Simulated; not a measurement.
# BrF5: one candidate structure

Where does BrF5 go from the start given, structure listed in a database for this formula (Cmc2_1, No. 36)?

Method: DFT PBE, scalar-relativistic, plane waves, PAW.

1 further run of the same task is left out (it didn't finish).

## Step 1: The system as given

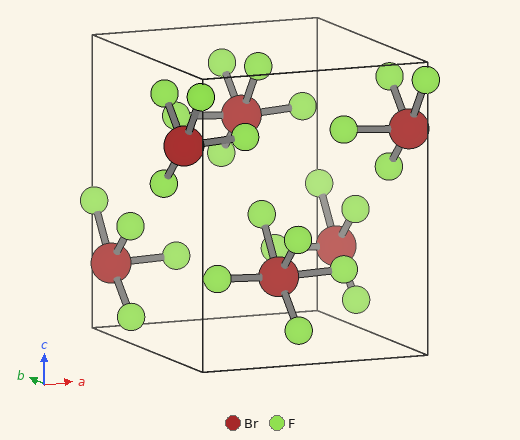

Start, viewed slightly off an axis; bromine red, fluorine green. The cell drawn here is the conventional one.

As a file:

```cif
data_structure
_symmetry_space_group_name_H-M 'Cmc2_1'
_symmetry_Int_Tables_number 36
_cell_length_a 6.3733
_cell_length_b 7.1847
_cell_length_c 7.7319
_cell_angle_alpha 90.000
_cell_angle_beta 90.000
_cell_angle_gamma 90.000
_cell_volume 354.05
loop_
_atom_site_label
_atom_site_type_symbol
_atom_site_symmetry_multiplicity
_atom_site_Wyckoff_symbol
_atom_site_fract_x
_atom_site_fract_y
_atom_site_fract_z
_atom_site_occupancy
Br1 Br 4 a 0.50000 0.33068 0.24677 1
F1 F 8 b 0.28077 0.81269 0.25820 1
F2 F 4 a 0.50000 0.84524 0.89924 1
F3 F 4 a 0.50000 0.85134 0.59060 1
F4 F 4 a 0.50000 0.51604 0.93699 1
```

## Step 2: A first look at the start

File input.yaml:

```yaml
crystal:
  lattice:
    - [3.1866600072, -3.5923732801, 0.0]
    - [3.1866600072, 3.5923732801, 0.0]
    - [0.0, 0.0, 7.73188891]
  atoms:
    - { symbol: Br, position: [0.83067583, 0.16932417, 0.7532323] }
    - { symbol: Br, position: [0.16932417, 0.83067583, 0.2532323] }
    - { symbol: F, position: [0.0934597, 0.46807501, 0.74179682] }
    - { symbol: F, position: [0.9065403, 0.53192499, 0.24179682] }
    - { symbol: F, position: [0.34524206, 0.65475794, 0.10076405] }
    - { symbol: F, position: [0.65475794, 0.34524206, 0.60076405] }
    - { symbol: F, position: [0.35133977, 0.64866023, 0.40940091] }
    - { symbol: F, position: [0.64866023, 0.35133977, 0.90940091] }
    - { symbol: F, position: [0.01604397, 0.98395603, 0.06301109] }
    - { symbol: F, position: [0.98395603, 0.01604397, 0.56301109] }
    - { symbol: F, position: [0.46807501, 0.0934597, 0.24179682] }
    - { symbol: F, position: [0.53192499, 0.9065403, 0.74179682] }
basis:
  ecutwfc: 420
kpoints:
  mp_grid: { grid: [4, 4, 4] }
hamiltonian:
  xc: pbe
scf:
  occupations: { method: gaussian, width: 0.1 }
  lower_state_search: "off"
output:
  forces: true
  stress: true
  eigenvalues: true
```

The run is started by

```sh
$ dft run input.yaml --threads 1 --pin off --max-ram 2560MiB --backend cpu --events-out ev --progress --plain --runs-dir out
```

Output:

```text
Warning: RAYON_NUM_THREADS=1 ignored (pool sized by the plan → 1); use --threads N
Engine: dft, aarch64-unknown-linux-gnu
Pseudopotentials: kind: paw
Pseudopotential: Br, paw, valence charge 7, recommended cutoff 420 eV (normal), Br.paw
Pseudopotential: F, paw, valence charge 7, recommended cutoff 420 eV (normal), F.paw
Functional definition: PBE
  parameter kappa = 0.804
  parameter beta = 0.06672455060314922
  exchange = pbe_x(kappa = kappa, mu = beta*pi^2/3)
  correlation = pbe_c(beta = beta)
Crystal: 12 atoms, lattice volume = 177.024 Å³
Basis set: ecut = 420 eV, 3447 PW (Γ), exchange–correlation on 72×72×108 points (8 copies of the dense FFT grid, shifted against one another)
Bands: 54, of which v1, the nominal top of the filled ones, is band 42 counted from 1 (41 counted from 0)
Symmetry: 4 space group operations
Space group: Cmc21 (ITA 36), of the structure as read, at distance tolerance 5.6e-5 Å
k-points: 21 of 64 (time reversal used)
Non-local potential: Br, projectors of the file, l = 0: 2, l = 1: 2, l = 2: 2
Non-local potential: F, projectors of the file, l = 0: 2, l = 1: 2, l = 2: 1
PAW form: soft (Blöchl's): semilocal exchange-correlation on the pseudo side does not see the compensation charge
PAW one-centre angular grid: Br, 110 points (default); XC on 64 Gauss nodes
PAW one-centre angular grid: F, 110 points (default); XC on 64 Gauss nodes
Initial density: superposition of atomic densities (neutral atoms: chi_scale 0, normalization atom), corrected by the library's trained network
Initial wavefunctions: pseudopotential atomic-orbital guess
Functional: x = pbe(κ = 0.804, μ = 0.2195149727645171), c = pbe(β = 0.06672455060314922)
SCF iter   1: F=—  HF=-13633.637733 eV  |F-HF|=—  |Δ(HF+E_count)|=         —  Δρ=1.15e-2  dr2=1.81e-1  ethr=1.77e-3  ⟨swp⟩=8.1  Hψ=5887  notcnv=0  defer=26
preconditioner: auto → Resta (q_TF=auto, 2.410 Å⁻¹)  ε∞=3.3  [insulator: Δε(μ)=3.847 eV  Ē_g=16.790 eV  σ=0.100 eV  W_gap=1.00  n_scr=40 (ndim 8)  ℏωp=25.6 eV  f_vac=0.221  D(μ)=0.00/eV (n_scr^D=0)  ε∞_Penn≈3.3]
SCF iter   2: F=—  HF=-13633.598945 eV  |F-HF|=—  |Δ(HF+E_count)|=   3.88e-2  Δρ=7.00e-3  dr2=3.35e-2  ethr=2.16e-4  ⟨swp⟩=2.0  Hψ=2002  notcnv=0  defer=125
SCF iter   3: F=—  HF=-13633.592209 eV  |F-HF|=—  |Δ(HF+E_count)|=   6.74e-3  Δρ=2.76e-3  dr2=7.85e-3  ethr=3.99e-5  ⟨swp⟩=2.2  Hψ=1643  notcnv=0  defer=20
automatic band count: iteration 3 solves 49 bands in place of 54: the levels show a gap, and the empty bands left out lie too high to hold charge; the band table lists the bands solved (type scf.n_extra_bands for more)
SCF iter   4: F=—  HF=-13633.590406 eV  |F-HF|=—  |Δ(HF+E_count)|=   1.80e-3  Δρ=9.25e-4  dr2=1.05e-3  ethr=9.34e-6  ⟨swp⟩=2.9  Hψ=1957  notcnv=0  defer=20
SCF iter   5: F=—  HF=-13633.590176 eV  |F-HF|=—  |Δ(HF+E_count)|=   2.30e-4  Δρ=2.90e-4  dr2=1.35e-4  ethr=1.25e-6  ⟨swp⟩=2.1  Hψ=1681  notcnv=0  defer=20
SCF iter   6: F=—  HF=-13633.590165 eV  |F-HF|=—  |Δ(HF+E_count)|=   1.07e-5  Δρ=7.50e-5  dr2=1.41e-5  ethr=1.61e-7  ⟨swp⟩=2.3  Hψ=1768  notcnv=0  defer=20
SCF iter   7: F=—  HF=-13633.590557 eV  |F-HF|=—  |Δ(HF+E_count)|=   3.92e-4  Δρ=2.66e-5  dr2=1.08e-6  ethr=1.68e-8  ⟨swp⟩=2.0  Hψ=1568  notcnv=0  defer=20
SCF iter   8: F=—  HF=-13633.590557 eV  |F-HF|=—  |Δ(HF+E_count)|=   2.99e-7  Δρ=1.60e-5  dr2=3.18e-7  ethr=1.29e-9  ⟨swp⟩=2.1  Hψ=1763  notcnv=0  defer=20
SCF iter   9: F=-13633.590557 eV  HF=-13633.590557 eV  |F-HF|=6.97e-9  |Δ(HF+E_count)|=   3.20e-8  Δρ=3.61e-6  dr2=2.11e-8  ethr=1.19e-10  ⟨swp⟩=10.7  Hψ=4887  notcnv=0
SCF 1 converged in 9 iterations: F = -13633.590557 eV  dr2 = 2.11e-8
SCF converged after 9 iterations
Free energy (F): -13633.590557 eV
Harris-Foulkes:  -13633.590557 eV  (|F-HF|=6.97e-9)
Internal energy: -13633.590557 eV  (E = F + TS)
E sigma→0 (E₀):  -13633.590557 eV
Fermi energy:    1.421637 eV
--- Per-component energies (eV) ---
  E_band       = -703.246438
  E_kinetic    = 2309.043563
  E_local      = -7363.140354  (includes V_loc(G=0)·N_el)
  E_nonlocal   = 872.117529
  E_hartree    = 2686.541792
  E_xc         = -1311.407688
  E_vxc        = -1212.352324  (∫ρ·V_xc dr)
  E_paw        = -6498.653673  (= ΣΔE_a)
  E_vpaw       = -682.023122  (= ΣTr[D̂ρ^β])
  E_aug_tail   = 0.020251  (compensation charges beyond the density's cutoff)
  E_ewald      = -4328.111977
  E_smearing   = -0.000000  (= −TS)
  E_closure    = -0.000000  (closes the sum)
  Σ components = -13633.590557   (vs F -13633.590557, Δ=0.00e0)
--- Forces (eV/Å), atoms counted from 1 ---
  atom   1  Br     0.00000000    -0.14322219     0.13843909
  atom   2  Br     0.00000000     0.14322219     0.13843909
  atom   3  F      0.35912686    -0.04376402     0.04175891
  atom   4  F     -0.35912686     0.04376402     0.04175891
  atom   5  F      0.00000000    -0.29650175    -0.30568135
  atom   6  F      0.00000000     0.29650175    -0.30568135
  atom   7  F      0.00000000    -0.20932254     0.29901819
  atom   8  F     -0.00000000     0.20932254     0.29901819
  atom   9  F      0.00000000     0.25507878    -0.21529019
  atom  10  F      0.00000000    -0.25507878    -0.21529019
  atom  11  F      0.35912686     0.04376402     0.04175891
  atom  12  F     -0.35912686    -0.04376402     0.04175891
  max |Σ_I F_I| component: 7.11e-6 eV/Å
--- Stress (GPa, compression-positive) ---
        4.346724       0.000000       0.000000
        0.000000       3.863180       0.000000
        0.000000       0.000000       3.872296
  P = ⅓ Tr σ = 4.0274 GPa (40.274 kbar)
--- Band table (eV; the first three rows and the last of 21) ---
  k-point 0: bands = ["-24.8903", "-24.7978", "-22.2670", "-22.1678", "-21.9379", "-21.9310", "-21.9021", "-21.8987", "-21.2607", "-21.2395", "-14.6751", "-14.6089", "-7.2891", "-7.0769", "-6.9509", "-6.9466", "-6.8937", "-6.8092", "-3.8043", "-3.7457", "-3.6188", "-3.5634", "-3.4167", "-3.3805", "-3.3595", "-3.0476", "-2.7378", "-2.6796", "-2.3262", "-2.1829", "-2.1340", "-1.9447", "-1.8813", "-1.8636", "-1.7348", "-1.6265", "-1.5261", "-1.4994", "-1.3252", "-1.2172", "-1.2138", "-0.5033", "3.3383", "3.5115", "5.1166", "5.5264", "5.5306", "5.6203", "8.9597"]
  k-point 1: bands = ["-24.8773", "-24.8118", "-22.2509", "-22.1807", "-21.9369", "-21.9320", "-21.9023", "-21.9001", "-21.2580", "-21.2430", "-14.6646", "-14.6178", "-7.3540", "-7.2595", "-6.9427", "-6.9022", "-6.7583", "-6.7161", "-3.7760", "-3.7372", "-3.6467", "-3.6259", "-3.4257", "-3.3636", "-3.3271", "-3.0940", "-2.7027", "-2.6594", "-2.2848", "-2.1418", "-2.1231", "-1.9901", "-1.9396", "-1.9096", "-1.6891", "-1.6364", "-1.5659", "-1.5328", "-1.2934", "-1.2185", "-1.1203", "-0.6299", "3.4772", "3.5810", "5.0839", "5.3830", "5.5439", "5.6073", "9.1837"]
  k-point 2: bands = ["-24.8451", "-24.8451", "-22.2143", "-22.2143", "-21.9344", "-21.9344", "-21.9019", "-21.9019", "-21.2509", "-21.2509", "-14.6404", "-14.6404", "-7.3797", "-7.3797", "-6.9226", "-6.9226", "-6.6469", "-6.6469", "-3.7095", "-3.7095", "-3.7012", "-3.7012", "-3.4130", "-3.4130", "-3.2071", "-3.2071", "-2.6442", "-2.6442", "-2.2004", "-2.2004", "-2.0205", "-2.0205", "-2.0005", "-2.0005", "-1.6245", "-1.6245", "-1.6117", "-1.6117", "-1.2423", "-1.2423", "-0.8910", "-0.8910", "3.6411", "3.6411", "5.1370", "5.1370", "5.5757", "5.5757", "9.7935"]
  k-point 20: bands = ["-24.7956", "-24.7956", "-22.2133", "-22.2133", "-21.9569", "-21.9569", "-21.9230", "-21.9230", "-21.3090", "-21.3090", "-14.5872", "-14.5872", "-7.4714", "-7.4714", "-6.8774", "-6.8774", "-6.6697", "-6.6697", "-3.8690", "-3.8690", "-3.6202", "-3.6202", "-3.4027", "-3.4027", "-3.0279", "-3.0279", "-2.7446", "-2.7446", "-2.0711", "-2.0711", "-2.0195", "-2.0195", "-1.8043", "-1.8043", "-1.6235", "-1.6235", "-1.5820", "-1.5820", "-1.2960", "-1.2960", "-1.0101", "-1.0101", "3.6419", "3.6419", "5.1645", "5.1645", "5.5583", "5.5583", "11.8796"]
```

Wall time 14 s (1 thread of Arm Neoverse V2, shared host); peak memory 0.41 GiB.

Read-out: pressure 4.0 GPa, largest force 0.43 eV/Å, gap on this mesh 3.64 eV. With stress or forces this large, a rough relaxation on a coarse mesh goes ahead of the careful one.

(Part 1 of 4 ends here.)
